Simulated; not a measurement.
# Structure of In₆WO₁₂

In₆WO₁₂, trigonal, space group R3̄ (No. 148); a = 9.518 Å and c = 8.952 Å. Cell and atoms were relaxed with r²SCAN.

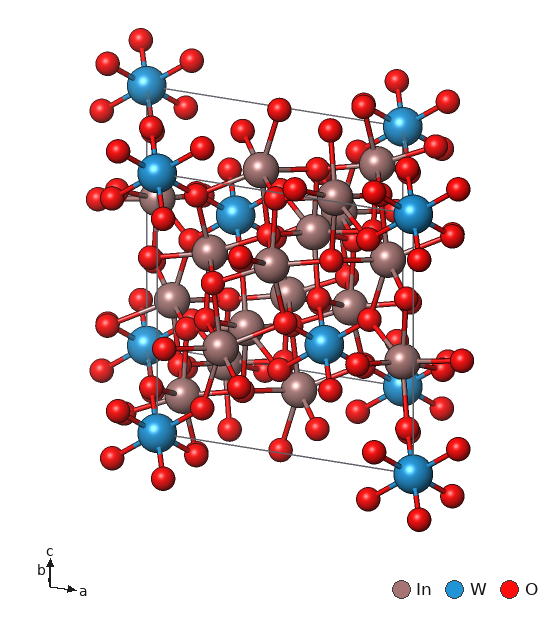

The frame is the conventional cell. Atoms beyond the cell are drawn where they complete the neighbours of those inside.

Each In has six O neighbours, 2.07–2.29 Å away. Each W has six O neighbours, 1.93 Å away, at the corners of an octahedron. No two WO₆ octahedra have an atom in common. Taken together, the bonds run through the whole crystal in three dimensions.

With 3 formula units in a cell of 702.4 Å³ the density is 7.55 g/cm³. The run says nothing on whether this crystal structure is the stable one.

The run (cell relaxation, r2SCAN, In6WO12, 19 atoms, k-mesh 5×5×5, cutoff 500 eV) took 63 s on 4 threads of Arm Neoverse V1, shared host.
